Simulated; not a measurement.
## LiF (Fm-3m): Sn_Li, q = 0

Aim: the structure, spin and electronic states of Sn_Li in LiF (Fm-3m) with charge 0. The model is a cell of 54 host atoms with 1 Li taken out and 1 Sn put in.

Method: plane-wave PAW DFT, PBEsol; relaxation and single points of a defect supercell.

## 1. Set-up

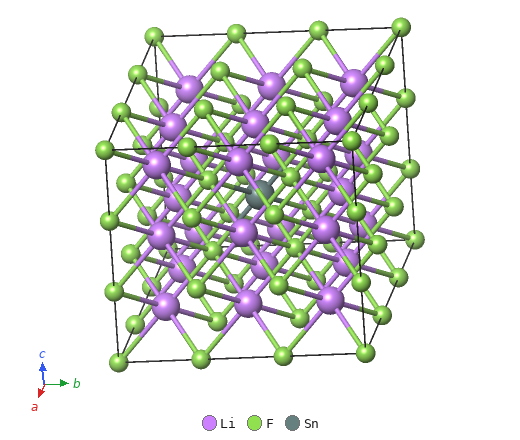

Start, viewed slightly off an axis; lithium purple, fluorine green, tin teal. Bonds to atoms that aren't drawn are left out. Some periodic images of atoms are drawn too.

The cell holds 54 atoms: 26 Li, 27 F and 1 Sn. Its edges and angles: a = 8.499 Å, b = 8.499 Å, c = 8.499 Å, α = 60.0°, β = 60.0°, γ = 60.0°. It derives from LiF (space group Fm-3m). Nearest the centre at fractional (0.667, 0.667, 0.333): Sn51 at 0.00 Å, F28 at 2.00 Å, F34 at 2.00 Å, F32 at 2.00 Å, F44 at 2.00 Å, F46 at 2.00 Å, F50 at 2.00 Å, Li13 at 2.83 Å.

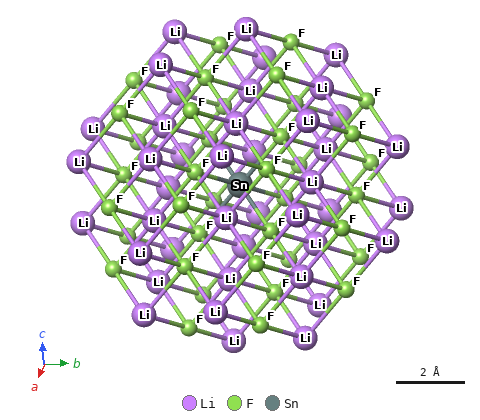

The atoms within 5 Å of the centre.

Structure file:

```xyz
54
Lattice="0.0000 6.0099 6.0099 6.0099 0.0000 6.0099 6.0099 6.0099 0.0000" Properties=species:S:1:pos:R:3 pbc="T T T"
Li    0.0000    0.0000    0.0000
F     2.0033    2.0033    2.0033
Li    2.0033    2.0033    0.0000
F     4.0066    4.0066    2.0033
Li    4.0066    4.0066    0.0000
F     6.0099    6.0099    2.0033
Li    2.0033    0.0000    2.0033
F     4.0066    2.0033    4.0066
Li    4.0066    2.0033    2.0033
F     6.0099    4.0066    4.0066
Li    6.0099    4.0066    2.0033
F     8.0132    6.0099    4.0066
Li    4.0066    0.0000    4.0066
F     6.0099    2.0033    6.0099
Li    6.0099    2.0033    4.0066
F     8.0132    4.0066    6.0099
Li    8.0132    4.0066    4.0066
F    10.0165    6.0099    6.0099
Li    0.0000    2.0033    2.0033
F     2.0033    4.0066    4.0066
Li    2.0033    4.0066    2.0033
F     4.0066    6.0099    4.0066
Li    4.0066    6.0099    2.0033
F     6.0099    8.0132    4.0066
Li    2.0033    2.0033    4.0066
F     4.0066    4.0066    6.0099
Li    4.0066    4.0066    4.0066
F     6.0099    6.0099    6.0099
Li    6.0099    6.0099    4.0066
F     8.0132    8.0132    6.0099
Li    4.0066    2.0033    6.0099
F     6.0099    4.0066    8.0132
Li    6.0099    4.0066    6.0099
F     8.0132    6.0099    8.0132
Li    8.0132    6.0099    6.0099
F    10.0165    8.0132    8.0132
Li    0.0000    4.0066    4.0066
F     2.0033    6.0099    6.0099
Li    2.0033    6.0099    4.0066
F     4.0066    8.0132    6.0099
Li    4.0066    8.0132    4.0066
F     6.0099   10.0165    6.0099
Li    2.0033    4.0066    6.0099
F     4.0066    6.0099    8.0132
Li    4.0066    6.0099    6.0099
F     6.0099    8.0132    8.0132
Li    6.0099    8.0132    6.0099
F     8.0132   10.0165    8.0132
Li    4.0066    4.0066    8.0132
F     6.0099    6.0099   10.0165
Sn    6.0099    6.0099    8.0132
F     8.0132    8.0132   10.0165
Li    8.0132    8.0132    8.0132
F    10.0165   10.0165   10.0165
```

Screening for the image-charge correction: ε∞ = 2.09, ε0 = 9.46, from a response run on this crystal (DFPT, PBEsol) at that run's own cell.

The cell's shortest repeat is 8.5 Å.

The run is spin-polarised, with the moment locked to 1 μB.

## 2. Relaxing the atoms, PBEsol

Random displacements of about 0.05 Å break the site symmetry at the start, so that the relaxation can reach a distorted minimum if there is one. Forces are taken at one point at (¼, ¼, ¼). The electron count is odd, so at least one spin is unpaired; this run locks the moment at 1 μB.

File q0_M1.relax/input.yaml:

```yaml
crystal:
  lattice:
    - [0.0, 2.00329385, 2.00329385]
    - [2.00329385, 0.0, 2.00329385]
    - [2.00329385, 2.00329385, 0.0]
  atoms:
    - { symbol: Li, position: [0.0, 0.0, 0.0] }
    - { symbol: F, position: [0.5, 0.5, 0.5] }
  supercell: [3, 3, 3]
  defects: [{ substitution: { at: 50, symbol: Sn } }]
basis:
  ecutwfc: 420
  xc_grid: 2
hamiltonian:
  xc: pbesol
  pseudopotentials: { kind: paw, paw: { folder: soft_1 }, xc_functional: pbe }
kpoints:
  mp_grid: { grid: [1, 1, 1], shift: [0.25, 0.25, 0.25] }
magnetization:
  spin_polarized: true
  initial_magnetization: 1
  spin_locking: { lock_magnetization: hard }
scf:
  occupations: { method: fixed }
  max_iter: 80
output:
  forces: true
  charged_corrections: { epsilon: 2.09, static_epsilon: 9.46 }
relax:
  f_tol: 0.02
  max_steps: 80
  random_displacement: { amplitude: 0.05, seed: 921 }
checkpoint:
  write: "../q0_M1.relax.run"
  compress: false
  write_wavefunctions: true
  write_every: 100000
```

The run is started by

```sh
> dft run input.yaml --threads 4 --pin off --max-ram 7536MiB --backend cpu --events-out ev --progress --plain --runs-dir out
```

Numbers of over 12 decimals in the logs are rounded to 6 here.

The program printed:

```text
[... repeated set-up lines and file paths are left out, and long positions are rounded to six places ...]
Engine: dft, aarch64-unknown-linux-gnu
Pseudopotentials: kind: paw
Pseudopotential: Li, paw, valence charge 3, recommended cutoff 420 eV (normal), soft_1/Li.paw
Pseudopotential: F, paw, valence charge 7, recommended cutoff 420 eV (normal), soft_1/F.paw
Pseudopotential: Sn, paw, valence charge 14, recommended cutoff 420 eV (normal), soft_1/Sn.paw
Functional definition: PBEsol
  exchange = pbesol_x
  correlation = pbesol_c
Crystal: 54 atoms, lattice volume = 434.138 Å³
Basis set: ecut = 420 eV, 8441 PW (Γ), exchange–correlation on 120×120×120 points (8 copies of the dense FFT grid, shifted against one another)
Bands: 195, of which v1, the nominal top of the filled ones, is band 141 counted from 1 (140 counted from 0)
Symmetry: 1 space group operations
k-points: 1
Non-local potential: Li, projectors of the file, l = 0: 3, l = 1: 2, l = 2: 1
Non-local potential: F, projectors of the file, l = 0: 2, l = 1: 2, l = 2: 1
Non-local potential: Sn, projectors of the file, l = 0: 2, l = 1: 2, l = 2: 2, l = 3: 1
PAW form: soft (Blöchl's): semilocal exchange-correlation on the pseudo side does not see the compensation charge
PAW frozen core: F, regenerated for the run's functional, and the local potential with it (the file was generated under x = pbe(κ = 0.804, μ = 0.219515), c = pbe(β = 0.066725))
PAW frozen core: Sn, regenerated for the run's functional, and the local potential with it (the file was generated under x = pbe(κ = 0.804, μ = 0.219515), c = pbe(β = 0.066725))
PAW one-centre angular grid: Li, 110 points (default); XC on 64 Gauss nodes
PAW one-centre angular grid: F, 110 points (default); XC on 64 Gauss nodes
PAW one-centre angular grid: Sn, 590 points (default); XC on 64 Gauss nodes
Initial density: superposition of atomic densities (chi_scale 0.1, normalization cell, long waves kept (reshape's long-wave potential 0.52 eV rms))
Starting moments: Σ|m| = 1 μB on 54 of 54 sites
Initial wavefunctions: pseudopotential atomic-orbital guess
Functional: x = pbesol(κ = 0.804, μ = 0.123457), c = pbesol(β = 0.046)
SCF iter   1: F=—  HF=-32913.561188 eV  |F-HF|=—  |Δ(HF+E_count)|=         —  Δρ=3.89e-2 (↑3.82e-2 ↓3.89e-2)  dr2=2.34e1  dr2_m=1.13e-1  M=1.000 μB ∫|m|=1.016 μB  β_m=0.30  ethr=3.10e-3  ⟨swp⟩=5.0  Hψ=1406  notcnv=0  defer=102
preconditioner: auto → Resta (q_TF=auto, 2.537 Å⁻¹)  ε∞=3.4  [insulator: Δε(μ)=0.289 eV  Ē_g=14.912 eV  n_scr=112 (ndim 8)  ℏωp=22.9 eV  f_vac=0.000  ε∞_Penn≈3.4]
spin=Collinear: Resta preconditioning applied to the charge; magnetization (m = ρ↑ − ρ↓) channel mixes plain (no charge-response kernel on spin).
SCF iter   2: F=—  HF=-32910.263172 eV  |F-HF|=—  |Δ(HF+E_count)|=    3.30e0  Δρ=2.45e-2 (↑2.34e-2 ↓2.45e-2)  dr2=9.04e0  dr2_m=4.74e-2  M=1.000 μB ∫|m|=1.014 μB  β_m=0.51  ethr=3.10e-3  ⟨swp⟩=3.0  Hψ=646  notcnv=0  defer=103
SCF iter   3: F=—  HF=-32909.635970 eV  |F-HF|=—  |Δ(HF+E_count)|=   6.27e-1  Δρ=7.59e-3 (↑6.95e-3 ↓7.59e-3)  dr2=7.08e-1  dr2_m=2.25e-3  M=1.000 μB ∫|m|=1.029 μB  β_m=0.59  ethr=3.10e-3  ⟨swp⟩=3.0  Hψ=593  notcnv=0  defer=102
SCF iter   4: F=—  HF=-32909.619718 eV  |F-HF|=—  |Δ(HF+E_count)|=   1.63e-2  Δρ=1.82e-3 (↑1.71e-3 ↓1.82e-3)  dr2=4.42e-2  dr2_m=8.43e-4  M=1.000 μB ∫|m|=1.046 μB  β_m=0.68  ethr=2.52e-4  ⟨swp⟩=2.5  Hψ=485  notcnv=0  defer=103
SCF iter   5: F=—  HF=-32909.631987 eV  |F-HF|=—  |Δ(HF+E_count)|=   1.23e-2  Δρ=5.52e-4 (↑5.52e-4 ↓5.20e-4)  dr2=3.07e-3  dr2_m=5.96e-5  M=1.000 μB ∫|m|=1.052 μB  β_m=0.80  ethr=1.57e-5  ⟨swp⟩=2.0  Hψ=495  notcnv=0  defer=105
SCF iter   6: F=—  HF=-32909.635337 eV  |F-HF|=—  |Δ(HF+E_count)|=   3.35e-3  Δρ=3.24e-4 (↑3.24e-4 ↓3.05e-4)  dr2=9.88e-4  dr2_m=2.09e-6  M=1.000 μB ∫|m|=1.054 μB  β_m=0.70  ethr=1.09e-6  ⟨swp⟩=2.0  Hψ=576  notcnv=0  defer=105
SCF iter   7: F=—  HF=-32909.635235 eV  |F-HF|=—  |Δ(HF+E_count)|=   1.02e-4  Δρ=5.25e-5 (↑5.23e-5 ↓5.25e-5)  dr2=3.85e-5  dr2_m=7.68e-7  M=1.000 μB ∫|m|=1.054 μB  β_m=0.83  ethr=3.52e-7  ⟨swp⟩=2.0  Hψ=529  notcnv=0  defer=105
SCF iter   8: F=-32909.635252 eV  HF=-32909.635255 eV  |F-HF|=2.59e-6  |Δ(HF+E_count)|=   1.98e-5  Δρ=2.00e-5 (↑1.95e-5 ↓2.00e-5)  dr2=4.72e-6  dr2_m=6.13e-9  M=1.000 μB ∫|m|=1.054 μB  ethr=3.56e-9  ⟨swp⟩=4.0  Hψ=1072  notcnv=0
SCF 1 converged in 8 iterations: F = -32909.635252 eV  dr2 = 4.72e-6
  greatest PAW one-centre occupation: 1.000 electrons in one spin orbital (limit 2), on the Li atom at site 36 (counted from 0), in its partial waves of l = 0
relax step   1: F+E_penalty+E_count = -32909.63525239 eV  Δ(F+E_penalty+E_count) = +0.000e0 eV  max|allowed force component| = 5.501e0 eV/Å  Δτ_max = 0.0000 Å  (8 SCF iters, dr2 threshold 1.00e-5 eV, accepted)
[... the SCF cycles and remarks between the steps are left out from here to the last step ...]
relax step   2: F+E_penalty+E_count = -32913.98944675 eV  Δ(F+E_penalty+E_count) = -4.354e0 eV  max|allowed force component| = 2.420e0 eV/Å  Δτ_max = 0.1952 Å  (6 SCF iters, dr2 threshold 1.00e-4 eV, accepted)
relax step   3: F+E_penalty+E_count = -32914.95059056 eV  Δ(F+E_penalty+E_count) = -9.611e-1 eV  max|allowed force component| = 7.187e-1 eV/Å  Δτ_max = 0.2000 Å  (6 SCF iters, dr2 threshold 1.00e-4 eV, accepted)
relax step   4: F+E_penalty+E_count = -32915.17316228 eV  Δ(F+E_penalty+E_count) = -2.226e-1 eV  max|allowed force component| = 1.374e-1 eV/Å  Δτ_max = 0.0644 Å  (6 SCF iters, dr2 threshold 4.56e-5 eV, accepted)
relax step   5: F+E_penalty+E_count = -32915.18261784 eV  Δ(F+E_penalty+E_count) = -9.456e-3 eV  max|allowed force component| = 2.105e-1 eV/Å  Δτ_max = 0.1021 Å  (8 SCF iters, dr2 threshold 1.18e-6 eV, accepted)
relax step   6: F+E_penalty+E_count = -32915.20807600 eV  Δ(F+E_penalty+E_count) = -2.546e-2 eV  max|allowed force component| = 8.725e-2 eV/Å  Δτ_max = 0.0935 Å  (8 SCF iters, dr2 threshold 2.77e-6 eV, accepted)
relax step   7: F+E_penalty+E_count = -32915.21928001 eV  Δ(F+E_penalty+E_count) = -1.120e-2 eV  max|allowed force component| = 3.167e-2 eV/Å  Δτ_max = 0.0276 Å  (6 SCF iters, dr2 threshold 1.31e-6 eV, accepted)
relax step   8: F+E_penalty+E_count = -32915.22103097 eV  Δ(F+E_penalty+E_count) = -1.751e-3 eV  max|allowed force component| = 3.464e-2 eV/Å  Δτ_max = 0.0339 Å  (9 SCF iters, accepted)
SCF iter   1: F=—  HF=-32915.221883 eV  |F-HF|=—  |Δ(HF+E_count)|=         —  Δρ=5.85e-4 (↑5.32e-4 ↓5.85e-4)  dr2=2.80e-3  dr2_m=7.46e-5  M=1.000 μB ∫|m|=1.035 μB  β_m=0.30  ethr=1.47e-5  ⟨swp⟩=5.0  Hψ=723  notcnv=0  defer=105
SCF iter   2: F=—  HF=-32915.221649 eV  |F-HF|=—  |Δ(HF+E_count)|=   2.34e-4  Δρ=3.86e-4 (↑3.52e-4 ↓3.86e-4)  dr2=1.05e-3  dr2_m=3.58e-5  M=1.000 μB ∫|m|=1.035 μB  β_m=0.52  ethr=9.98e-7  ⟨swp⟩=2.0  Hψ=585  notcnv=0  defer=105
SCF iter   3: F=—  HF=-32915.221717 eV  |F-HF|=—  |Δ(HF+E_count)|=   6.86e-5  Δρ=7.92e-5 (↑7.92e-5 ↓7.72e-5)  dr2=4.84e-5  dr2_m=2.12e-6  M=1.000 μB ∫|m|=1.035 μB  β_m=0.74  ethr=3.72e-7  ⟨swp⟩=2.0  Hψ=469  notcnv=0  defer=102
SCF iter   4: F=—  HF=-32915.222317 eV  |F-HF|=—  |Δ(HF+E_count)|=   5.99e-4  Δρ=4.08e-5 (↑4.08e-5 ↓4.02e-5)  dr2=1.63e-5  dr2_m=4.13e-8  M=1.000 μB ∫|m|=1.035 μB  β_m=0.65  ethr=1.72e-8  ⟨swp⟩=2.0  Hψ=542  notcnv=0  defer=100
SCF iter   5: F=—  HF=-32915.222313 eV  |F-HF|=—  |Δ(HF+E_count)|=   4.06e-6  Δρ=6.31e-6 (↑5.44e-6 ↓6.31e-6)  dr2=6.04e-7  dr2_m=9.68e-9  M=1.000 μB ∫|m|=1.035 μB  β_m=0.81  ethr=5.78e-9  ⟨swp⟩=2.0  Hψ=517  notcnv=0  defer=100
iter 6 did not close the SCF: its close was put off for a magnetic moment that had not settled (scf_convergence_deferred on its scf_iter line)
SCF iter   6: F=-32915.222313 eV  HF=-32915.222313 eV  |F-HF|=4.66e-8  |Δ(HF+E_count)|=   8.56e-8  Δρ=2.98e-6 (↑2.98e-6 ↓2.90e-6)  dr2=9.82e-8  dr2_m=9.15e-10  M=1.000 μB ∫|m|=1.035 μB  β_m=0.80  ethr=3.56e-11  ⟨swp⟩=4.0  Hψ=1125  notcnv=0
SCF iter   7: F=-32915.222313 eV  HF=-32915.222313 eV  |F-HF|=2.21e-8  |Δ(HF+E_count)|=   7.30e-9  Δρ=1.89e-6 (↑1.80e-6 ↓1.89e-6)  dr2=3.33e-8  dr2_m=2.35e-10  M=1.000 μB ∫|m|=1.035 μB  ethr=3.49e-11  ⟨swp⟩=2.0  Hψ=917  notcnv=0
SCF 9 converged in 7 iterations: F = -32915.222313 eV  dr2 = 3.33e-8
relax step   9: F+E_penalty+E_count = -32915.22231297 eV  Δ(F+E_penalty+E_count) = -1.282e-3 eV  max|allowed force component| = 1.997e-2 eV/Å  Δτ_max = 0.0139 Å  (7 SCF iters, accepted)
NSCF: frozen V_eff on 1 k-points
the band table was solved once a step of the walk had ended and its energy, with any forces and stress, was formed, with the checks that follow a solve (1832 applications of the Hamiltonian). They found nothing against the state; [...]
SCF converged after 7 iterations
Stability checked in part: among states of this total moment the steps that led to this state did not find it unstable. No probe was made; neither looks for a lower state of another moment (fixed_total_moment; see scf.lower_state_search)
Magnetization: 1.0000 μB (141.0000 up, 140.0000 down)
Absolute magnetization: 1.0411 μB (∫|ρ↑−ρ↓|, with the PAW one-centre terms)
Spin contamination: 0.0022 ħ² per cell (⟨S²⟩ above its minimum at these occupations)
Per-site moments (μB) at R_I (Å): [(0.000449892, 0.737385), (0.000143214, 0.794612), (0.000234054, 0.816557), [... 51 left out ...]
Free energy (F): -32915.222313 eV
Harris-Foulkes:  -32915.222313 eV  (|F-HF|=2.21e-8)
Internal energy: -32915.222313 eV  (E = F + TS)
E sigma→0 (E₀):  -32915.222313 eV
Fermi energy:    8.340154 (↑ 8.340154, ↓ 4.832531) eV
--- Per-component energies (eV) ---
  E_band       = -3018.622960
  E_kinetic    = 5995.429236
  E_local      = -18108.451631  (includes V_loc(G=0)·N_el)
  E_nonlocal   = 2011.503740
  E_hartree    = 6437.029089
  E_xc         = -2439.742673
  E_vxc        = -3071.246296  (∫ρ·V_xc dr)
  E_paw        = -10238.257285  (= ΣΔE_a)
  E_vpaw       = -2719.935221  (= ΣTr[D̂ρ^β])
  E_aug_tail   = 0.026569  (compensation charges beyond the density's cutoff)
  E_ewald      = -16574.190149
  E_core_change = 1.430791  (= ΣΔE_core)
  E_smearing   = -0.000000  (= −TS)
  E_closure    = -0.000000  (closes the sum)
  Σ components = -32915.222313   (vs F -32915.222313, Δ=0.00e0)
--- Forces (eV/Å), atoms counted from 1 ---
  atom   1  Li    -0.00037798     0.00028396    -0.00029644
  atom   2  F      0.00398825     0.00343137     0.00076664
  [... 25 atoms left out ...]
  atom  28  F      0.00397227     0.00339413    -0.00863700
  [... 3 atoms left out ...]
  atom  32  F     -0.00332717    -0.01085807     0.00029088
  [... 1 atom left out ...]
  atom  34  F      0.01755442    -0.00458193    -0.00568101
  atom  35  Li    -0.00789240     0.00068552     0.00503228
  [... 8 atoms left out ...]
  atom  44  F     -0.01263153     0.00134774     0.00305253
  [... 1 atom left out ...]
  atom  46  F     -0.00353535     0.01565922    -0.00432849
  atom  47  Li     0.00068854    -0.00753964     0.00584088
  [... 2 atoms left out ...]
  atom  50  F     -0.00398955    -0.00105734     0.01996600
  atom  51  Sn    -0.00015425    -0.00225526     0.00087755
  [... 1 atom left out ...]
  atom  53  Li    -0.00831678    -0.00868037     0.00243457
  [... 1 atom left out ...]
  max |Σ_I F_I| component: 3.60e-5 eV/Å
--- Band table (eV) ---
  k-point 0 ↑: bands = ["-38.6103", "-38.5966", "-38.5962", "-38.5897", [... 187 left out ...] "19.2054", "19.3497", "19.3523", "19.3615"]
  k-point 0 ↓: bands = ["-38.5958", "-38.5822", "-38.5818", "-38.5752", [... 187 left out ...] "19.2531", "19.3717", "19.4701", "19.4743"]
--- Relaxed structure (9 steps of the walk, 9 accepted, 0 SCFs on fresh bases) ---
  F+E_penalty+E_count = -32915.22231297 eV   max|allowed force component| = 1.997e-2 eV/Å
  atoms:
    - { symbol: Li, position: [0.006151, 0.005902, -0.007861] }
    - { symbol: F, position: [0.165935, 0.165738, 0.166006] }
    [... 25 atoms left out ...]
    - { symbol: F, position: [0.474920, 0.474507, 0.550883] }
    [... 3 atoms left out ...]
    - { symbol: F, position: [0.474779, 0.885077, 0.141058] }
    [... 1 atom left out ...]
    - { symbol: F, position: [0.450594, 0.858246, 0.524343] }
    - { symbol: Li, position: [0.319263, 0.666673, 0.680509] }
    [... 8 atoms left out ...]
    - { symbol: F, position: [0.884999, 0.474527, 0.141066] }
    [... 1 atom left out ...]
    - { symbol: F, position: [0.858555, 0.449973, 0.524525] }
    - { symbol: Li, position: [0.666959, 0.318902, 0.680535] }
    [... 2 atoms left out ...]
    - { symbol: F, position: [0.858214, 0.858262, 0.116407] }
    - { symbol: Sn, position: [0.665973, 0.665608, 0.331928] }
    [... 1 atom left out ...]
    - { symbol: Li, position: [0.666566, 0.666158, 0.673902] }
    [... 1 atom left out ...]
```

Elapsed: 69 s, on 4 threads of Arm Neoverse V1, shared host; peak memory 1.3 GiB; 4.4 min of CPU time.

The steps of the relaxation:

```csv
step,energy less that of the first step (eV),largest force component (eV/Å)
1,0.0000,5.5009
2,-4.3542,2.4201
3,-5.3153,0.7187
4,-5.5379,0.1374
5,-5.5474,0.2105
6,-5.5728,0.0873
7,-5.5840,0.0317
8,-5.5858,0.0346
9,-5.5871,0.0200
```

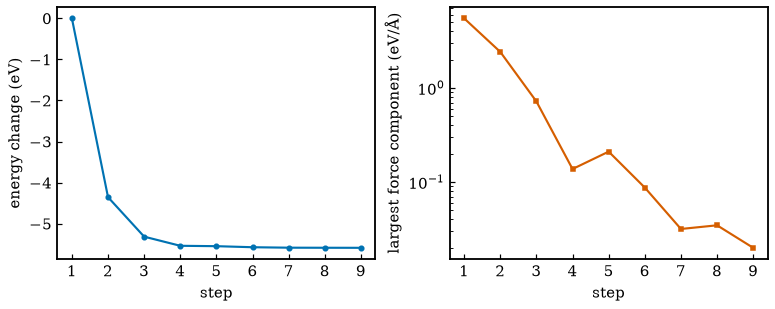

Energy and largest force along the relaxation.

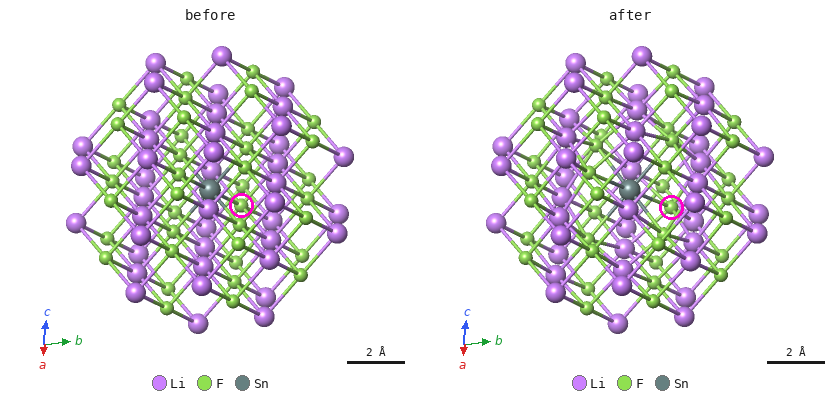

Before and after: the atoms that start within 5 Å of the centre. F32, which moves most, is ringed if it is among them.

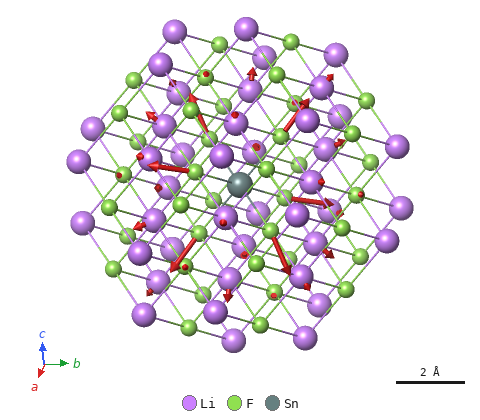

Displacements in the relaxation from the typed sites near the centre, exaggerated, the mean shift taken out; the longest in the cell stands for 0.38 Å.

The atoms that moved most (Å, from the sites as typed, ahead of the random displacement, the mean shift of all atoms taken out):

| atom | dx | dy | dz | length |
| --- | --- | --- | --- | --- |
| F32 | 0.161 | -0.303 | 0.160 | 0.379 |
| F44 | -0.303 | 0.159 | 0.158 | 0.377 |
| F28 | 0.157 | 0.158 | -0.304 | 0.376 |
| F46 | -0.149 | 0.301 | -0.149 | 0.368 |
| F50 | -0.148 | -0.150 | 0.300 | 0.366 |
| F34 | 0.300 | -0.148 | -0.147 | 0.366 |
| Li9 | -0.085 | 0.089 | 0.001 | 0.122 |
| Li37 | 0.001 | -0.085 | 0.088 | 0.122 |

The largest force component ends at 0.0200 eV/Å, within the tolerance of 0.02 eV/Å. The energy fell by 5.59 eV, counted from the randomly displaced start.

Neighbours of Sn51 at the end:

| atom | distance (Å) |
| --- | --- |
| F44 | 2.308 |
| F32 | 2.309 |
| F28 | 2.309 |
| F50 | 2.321 |
| F34 | 2.322 |
| F46 | 2.323 |
| Li33 | 2.895 |
| Li45 | 2.896 |
| Li49 | 2.896 |
| Li53 | 2.911 |
| Li15 | 2.911 |
| Li39 | 2.912 |
| Li35 | 2.955 |
| Li13 | 2.955 |
| Li47 | 2.955 |
| Li9 | 2.955 |

(Continued in part 2 of 2.)

[Logs are printed without paths, hosts, clocks, repeated set-up lines and the standing remarks that a program may print on its own settings, such as how far it seeks lower states.]

[Hosts, paths, dates, database ids (printed as entryN), source tags and the programs' standing remarks are cut or masked in the printed files.]

[A defect's name tells the site on which it was built; relaxed atoms can leave that site.]

[For some hosts the program warned that the k-mesh of the response run may be too coarse for force constants and the static dielectric constant; such warnings are not shown here.]
